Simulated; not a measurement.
# AlSiH (triplet): correlated methods under varied settings at angle Si1–Al2–H3 = 90.0°

Aim: run AlSiH (triplet) at one geometry under a spread of methods, basis sets, frozen cores, active spaces and options, and see what each costs and gives.

The runs use an electronic-structure code, Gaussian basis; the settings change from run to run.

## Step 1: What is computed

The geometry derives from a PBE0/def2-TZVP stationary point (not a proven minimum). One angle is set to the value named; bond lengths are kept.

3 atoms, charge 0, spin multiplicity 3.

Atoms are counted from 1 here; the program's logs count them from 0.

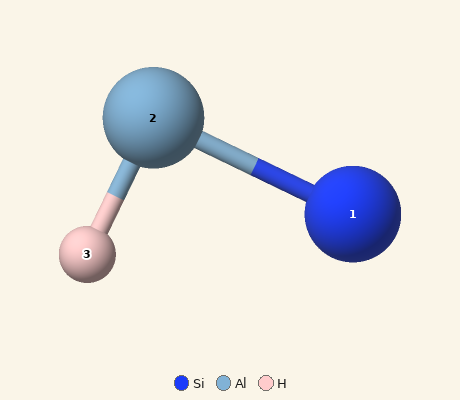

The structure; silicon blue, aluminium light blue, hydrogen pink; atoms are numbered from 1 in the order of the file.

## Step 2: CCSD/6-31G

in.yaml reads:

```yaml
crystal:
  periodic: [false, false, false]
  atoms:
    - {symbol: Si, position_ang: [0.803271, 0.000000, 0.843914]}
    - {symbol: Al, position_ang: [-0.846740, 0.000000, -0.806096]}
    - {symbol: H, position_ang: [0.283829, 0.000000, -1.936665]}
basis:
  gaussian: {orbitals: 6-31G}
magnetization: {spin_polarized: false, initial_magnetization: 2}
hamiltonian: {xc: {name: PBE}}
correlation: {method: ccsd, electrons: all}
scf: {omitted_lower_state_checks: [cluster_reference]}
```

Run with:

```sh
dft run in.yaml --threads 1 --pin off --events-out ev --progress --plain --max-ram 2393MiB
```

Log, cut to the lines that bear on the results:

```text
Functional definition: PBE
  name "PBE"
  cite "Perdew, Burke & Ernzerhof, Phys. Rev. Lett. 77, 3865 (1996) doi:10.1103/PhysRevLett.77.3865"
  parent pbe
[...]
310 factors; integrals over basis functions are off by at most 1.5e-4 eV
[...]
mean field -14478.16474141 eV, -532.0627405944 hartree, gradient 1.3e-6 eV, S^2 2.000000; 8 other end points of the search recorded, 0 dependent functions left out
reference -14455.66471584 eV, -531.2358799056 hartree; 15, 13 occupied and 13, 15 virtual orbitals, 310 factors
second order -2.43928225 eV of doubles, -0.38011466 eV of singles
cycle   1  -3.00071249 eV  change   -1.8e-1 eV  update   7.7e-2
[...]
cycle  14  -3.23001854 eV  change   -1.1e-5 eV  update   2.2e-5
Total energy: -14458.89473438 eV, -531.3545808975 hartree
Checks for a lower state left out: cluster_reference
```

It took 3.6 s on 1 thread of Arm Neoverse V1, shared host.

From the report: correlation -3.2300 eV; T1 0.017; largest double amplitude 0.15. The orbitals are Kohn-Sham ones, so correlation energy and T1 don't compare with those on Hartree-Fock orbitals.

## Step 3: CCSDT on UHF/cc-pVDZ

in.yaml reads:

```yaml
crystal:
  periodic: [false, false, false]
  atoms:
    - {symbol: Si, position_ang: [0.803271, 0.000000, 0.843914]}
    - {symbol: Al, position_ang: [-0.846740, 0.000000, -0.806096]}
    - {symbol: H, position_ang: [0.283829, 0.000000, -1.936665]}
basis:
  gaussian: {orbitals: cc-pVDZ}
magnetization: {spin_polarized: true, initial_magnetization: 2}
correlation: {method: ccsdt, electrons: outside_noble_gas}
accuracy: high
scf: {lower_state_search: off}
```

The command is unchanged.

Log, cut to the lines that bear on the results:

```text
Functional definition: HF
  name "HF"
  cite "Fock, Z. Phys. 61, 126 (1930) doi:10.1007/BF01340294"
  parent pbe
[...]
846 factors; integrals over basis functions are off by at most 3.1e-9 eV
[...]
mean field -14458.22169960 eV, -531.3298473258 hartree, gradient 1.6e-8 eV, S^2 2.374221; 0 other end points of the search recorded, 0 dependent functions left out
10 core orbitals not correlated: weight in the atoms' cores, before any rotation towards them, 1.000 or more for the frozen orbitals, at most 0.000 for the correlated occupied ones
reference -14458.22169960 eV, -531.3298473258 hartree; 5, 3 occupied and 26, 28 virtual orbitals, 846 factors
second order -2.76802465 eV of doubles, -0.00000000 eV of singles
cycle   1  -3.37546638 eV  change   -6.1e-1 eV  update   1.0e-1
[...]
cycle  50  -4.17833513 eV  change  -7.8e-11 eV  update  6.8e-10
Total energy: -14462.40003474 eV, -531.4833983099 hartree
Checks for a lower state left out: stability, starts, cluster_reference, orbital_swaps, neighbouring_geometries, increment
```

Wall time 9 s (1 thread of Arm Neoverse V1, shared host).

From the report: ⟨S²⟩ of the determinant 2.374 (pure triplet: 2.00); correlation -4.1783 eV; T1 0.102; largest double amplitude 0.16.

## Step 4: BCCD(T) on ROHF/def2-SVPD

in.yaml reads:

```yaml
crystal:
  periodic: [false, false, false]
  atoms:
    - {symbol: Si, position_ang: [0.803271, 0.000000, 0.843914]}
    - {symbol: Al, position_ang: [-0.846740, 0.000000, -0.806096]}
    - {symbol: H, position_ang: [0.283829, 0.000000, -1.936665]}
basis:
  gaussian: {orbitals: def2-SVPD}
magnetization: {spin_polarized: false, initial_magnetization: 2}
correlation: {method: bccd_t, electrons: outside_noble_gas}
```

Same command.

Log, cut to the lines that bear on the results:

```text
Functional definition: HF
  name "HF"
  cite "Fock, Z. Phys. 61, 126 (1930) doi:10.1007/BF01340294"
  parent pbe
[...]
521 factors; integrals over basis functions are off by at most 1.1e-3 eV
[...]
mean field -14453.19061210 eV, -531.1449582700 hartree, gradient 3.1e-6 eV, S^2 2.000000; 15 other end points of the search recorded, 0 dependent functions left out
[...]
determinant -14453.19061210 eV, -531.1449582700 hartree, with singles and doubles -14457.52356271 eV, -531.3041912681 hartree
determinant -14452.33553128 eV, -531.1135346296 hartree, with singles and doubles -14456.44362529 eV, -531.2645042999 hartree
determinant -14451.83542507 eV, -531.0951560653 hartree, with singles and doubles -14456.52510562 eV, -531.2674986469 hartree
determinant -14451.73148658 eV, -531.0913363963 hartree, with singles and doubles -14456.02473692 eV, -531.2491104362 hartree
determinant -14450.48971725 eV, -531.0457022152 hartree, with singles and doubles -14455.01331927 eV, -531.2119415234 hartree
10 core orbitals not correlated: weight in the atoms' cores, before any rotation towards them, 1.000 or more for the frozen orbitals, at most 0.000 for the correlated occupied ones
reference -14453.19061210 eV, -531.1449582700 hartree; 5, 3 occupied and 41, 43 virtual orbitals, 521 factors
second order -3.15540383 eV of doubles, -0.07616028 eV of singles
cycle   1  -4.38439225 eV  change   -1.6e-1 eV  update   5.5e-2
[...]
cycle  20  -4.37215720 eV  change   -2.7e-6 eV  update   5.3e-6
perturbative correction -0.24785113 eV, -0.0091083611 hartree
Total energy: -14457.81062043 eV, -531.3147404447 hartree
```

It took 11 s on 1 thread of Arm Neoverse V1, shared host.

From the report: correlation -4.6200 eV; largest double amplitude 0.12.

## Step 5: CCSD on UHF/6-31G

in.yaml reads:

```yaml
crystal:
  periodic: [false, false, false]
  atoms:
    - {symbol: Si, position_ang: [0.803271, 0.000000, 0.843914]}
    - {symbol: Al, position_ang: [-0.846740, 0.000000, -0.806096]}
    - {symbol: H, position_ang: [0.283829, 0.000000, -1.936665]}
basis:
  gaussian: {orbitals: 6-31G}
magnetization: {spin_polarized: true, initial_magnetization: 2}
correlation: {method: ccsd, electrons: all}
scf: {omitted_lower_state_checks: [cluster_reference]}
```

Launched as before.

Log, cut to the lines that bear on the results:

```text
Functional definition: HF
  name "HF"
  cite "Fock, Z. Phys. 61, 126 (1930) doi:10.1007/BF01340294"
  parent pbe
[...]
310 factors; integrals over basis functions are off by at most 1.5e-4 eV
[...]
mean field -14456.47665392 eV, -531.2657180799 hartree, gradient 1.3e-6 eV, S^2 2.698864; 7 other end points of the search recorded, 0 dependent functions left out
reference -14456.47665392 eV, -531.2657180799 hartree; 15, 13 occupied and 13, 15 virtual orbitals, 310 factors
second order -1.43512753 eV of doubles, -0.00000000 eV of singles
cycle   1  -1.76204257 eV  change   -3.3e-1 eV  update   8.3e-2
[...]
cycle  17  -2.39007719 eV  change    1.6e-5 eV  update   2.3e-5
Total energy: -14458.86673111 eV, -531.3535517966 hartree
Checks for a lower state left out: cluster_reference
```

Wall time 1.4 s (1 thread of Arm Neoverse V1, shared host).

From the report: ⟨S²⟩ of the determinant 2.699 (pure triplet: 2.00); correlation -2.3901 eV; T1 0.077; largest double amplitude 0.24. The determinant is far from a pure spin state, so its energy mixes those of several spin states (harmless only where they are near-degenerate, as at dissociation).

## Step 6: BCCD(T) on UHF/6-31G

in.yaml, as its differences from that of step 5:

```diff
@@ -9,3 +9,3 @@
 magnetization: {spin_polarized: true, initial_magnetization: 2}
-correlation: {method: ccsd, electrons: all}
-scf: {omitted_lower_state_checks: [cluster_reference]}
+hamiltonian: {pseudopotentials: {relativity: none}}
+correlation: {method: bccd_t, electrons: valence}
```

The command is unchanged.

Log, cut to the lines that bear on the results:

```text
Functional definition: HF
  name "HF"
  cite "Fock, Z. Phys. 61, 126 (1930) doi:10.1007/BF01340294"
  parent pbe
[...]
310 factors; integrals over basis functions are off by at most 1.5e-4 eV
[...]
mean field -14456.47665392 eV, -531.2657180799 hartree, gradient 1.3e-6 eV, S^2 2.698864; 11 other end points of the search recorded, 0 dependent functions left out
determinant -14456.47665392 eV, -531.2657180799 hartree, with singles and doubles -14458.62210546 eV, -531.3445619694 hartree
determinant -14456.46430107 eV, -531.2652641209 hartree, with singles and doubles -14458.71132276 eV, -531.3478406448 hartree
determinant -14456.17334752 eV, -531.2545717753 hartree, with singles and doubles -14458.73537143 eV, -531.3487244171 hartree
determinant -14455.43520390 eV, -531.2274454974 hartree, with singles and doubles -14457.40429256 eV, -531.2998081710 hartree
[...]
determinant -14456.47665392 eV, -531.2657180799 hartree, with singles and doubles -14458.69030898 eV, -531.3470684029 hartree
determinant -14456.46430107 eV, -531.2652641209 hartree, with singles and doubles -14458.74263625 eV, -531.3489913944 hartree
determinant -14456.17334752 eV, -531.2545717753 hartree, with singles and doubles -14458.74011875 eV, -531.3488988780 hartree
10 core orbitals not correlated: weight in the atoms' cores, before any rotation towards them, 1.000 or more for the frozen orbitals, at most 0.000 for the correlated occupied ones
reference -14456.46430107 eV, -531.2652641209 hartree; 5, 3 occupied and 13, 15 virtual orbitals, 310 factors
second order -1.42468270 eV of doubles, -0.00000000 eV of singles
cycle   1  -2.32715863 eV  change   -4.9e-2 eV  update   6.0e-2
[...]
cycle  18  -2.26120057 eV  change    5.9e-8 eV  update   6.7e-6
perturbative correction -0.11120050 eV, -0.0040865431 hartree
Total energy: -14458.83670214 eV, -531.3524482522 hartree
```

Run time: 3 s. Hardware: 1 thread of Arm Neoverse V1, shared host.

From the report: ⟨S²⟩ of the determinant 2.255 (pure triplet: 2.00); correlation -2.3724 eV; largest double amplitude 0.17.

## Step 7: NEVPT2(2,8)/6-31G

in.yaml reads:

```yaml
crystal:
  periodic: [false, false, false]
  atoms:
    - {symbol: Si, position_ang: [0.803271, 0.000000, 0.843914]}
    - {symbol: Al, position_ang: [-0.846740, 0.000000, -0.806096]}
    - {symbol: H, position_ang: [0.283829, 0.000000, -1.936665]}
basis:
  gaussian: {orbitals: 6-31G}
magnetization: {spin_polarized: false, initial_magnetization: 2}
correlation: {method: sc_nevpt2, electrons: outside_noble_gas, active_space: {window: {electrons: 2, orbitals: 8}}}
scf: {lower_state_search: off}
output: {forces: true}
```

Same command.

Log, cut to the lines that bear on the results:

```text
Functional definition: HF
  name "HF"
  cite "Fock, Z. Phys. 61, 126 (1930) doi:10.1007/BF01340294"
  parent pbe
[...]
310 factors; integrals over basis functions are off by at most 1.5e-4 eV
[...]
mean field -14456.23857809 eV, -531.2569689542 hartree, gradient 1.9e-6 eV, S^2 2.000000; 0 other end points of the search recorded, 0 dependent functions left out
reference -14456.23857809 eV, -531.2569689542 hartree; 15, 13 occupied and 13, 15 virtual orbitals, 310 factors
state -14456.32283558 eV, -531.2600653600 hartree
state -14456.32283558 eV, -531.2600653600 hartree; corrected -14457.80573084 eV, -531.3145607556 hartree
WARN: 2 active orbitals are nearly empty or full. The corrections depend on them more than the energy does, and are more stable in an active space without them
[...]
Total energy: -14457.80573084 eV, -531.3145607556 hartree
Atom 0 at     0.803271     0.000000     0.843914 Å, force     0.832642    -0.000000     1.014606 eV/Å
Atom 1 at    -0.846740     0.000000    -0.806096 Å, force    -1.291585    -0.000000    -0.290094 eV/Å
Atom 2 at     0.283829     0.000000    -1.936665 Å, force     0.458943     0.000000    -0.724511 eV/Å
Dipole moment:    -0.160021     0.000000     0.004782 e Å
Checks for a lower state left out: stability, starts, cluster_reference, orbital_swaps, neighbouring_geometries, increment
```

Run time: 1.7 s. Hardware: 1 thread of Arm Neoverse V1, shared host.

From the report: 32 determinants; active occupations 0.99, 0.99, 0.01, 0.01, 0.00, 0.00, 0.00, 0.00. The report marks this result as in doubt.

## Step 8: All runs side by side

Where basis and cores are those of an earlier FCI/6-31G run (-14458.8934 eV), and the state is the same kind, the miss against it is given. † marks a result that the program doubts.

| level | correlated | functions | energy (eV) | from FCI (meV) | time |
| --- | --- | --- | --- | --- | --- |
| CCSD/6-31G (on PBE orbitals) | all | 28 | -14458.8947 |  | 3.6 s |
| CCSDT on UHF/cc-pVDZ | outside noble gas | 41 | -14462.4000 |  | 9 s |
| BCCD(T) on ROHF/def2-SVPD | outside noble gas | 56 | -14457.8106 |  | 11 s |
| CCSD on UHF/6-31G | all | 28 | -14458.8667 |  | 1.4 s |
| BCCD(T) on UHF/6-31G | valence | 28 | -14458.8367 |  | 3 s |
| NEVPT2(2,8)/6-31G † | outside noble gas | 28 | -14457.8057 | 1087.7 | 1.7 s |

## Step 9: Outcome

```
quantity                            value
    runs                                6
quickest         CCSD on UHF/6-31G, 1.4 s
 slowest  BCCD(T) on ROHF/def2-SVPD, 11 s
```

What this shows: Total energies in different bases, with other cores or another treatment of relativity can't be set against each other. BCCD(T) on ROHF/def2-SVPD took 8 times as long as CCSD on UHF/6-31G; the jobs differ in more than the method.
